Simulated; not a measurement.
# How the atoms sit in RbGe

RbGe (space group I4/mmm, No. 139); a = 5.155 Å and c = 7.112 Å. The picture shows the structure after relaxing cell and atoms with PBEsol.

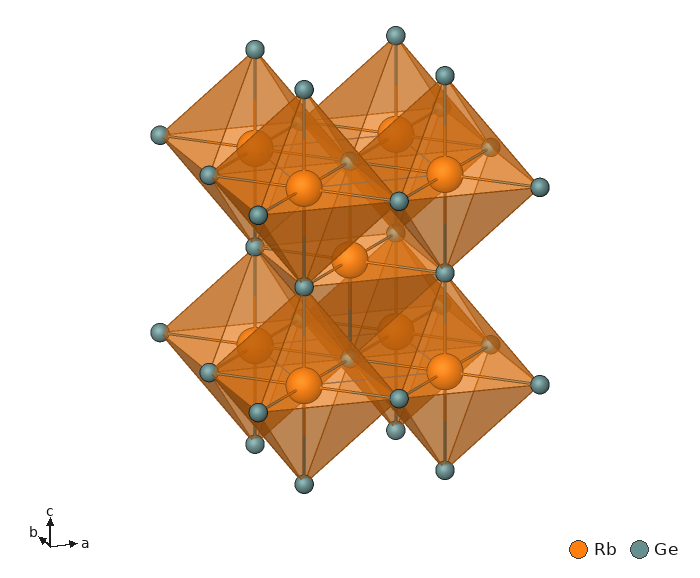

The Rb atoms sit inside the shaded polyhedra. Thin lines mark the conventional cell. Atoms beyond the cell are drawn where they complete the neighbours of those inside.

Around each Rb lie six Ge, at the corners of an octahedron, 3.56–3.65 Å away. The RbGe₆ octahedra share edges and corners with one another. Each Ge is bound to six Rb. Taken together, the bonds run through the whole crystal in three dimensions.

With 2 formula units in a cell of 189.0 Å³ the density is 2.78 g/cm³. Whether RbGe takes this structure at room conditions isn't tested here.

Run time: 27 s on 4 threads of Arm Neoverse V1, shared host (cell relaxation, PBEsol, spin-polarised, RbGe, 4 atoms, k-mesh 8×8×6, cutoff 420 eV).
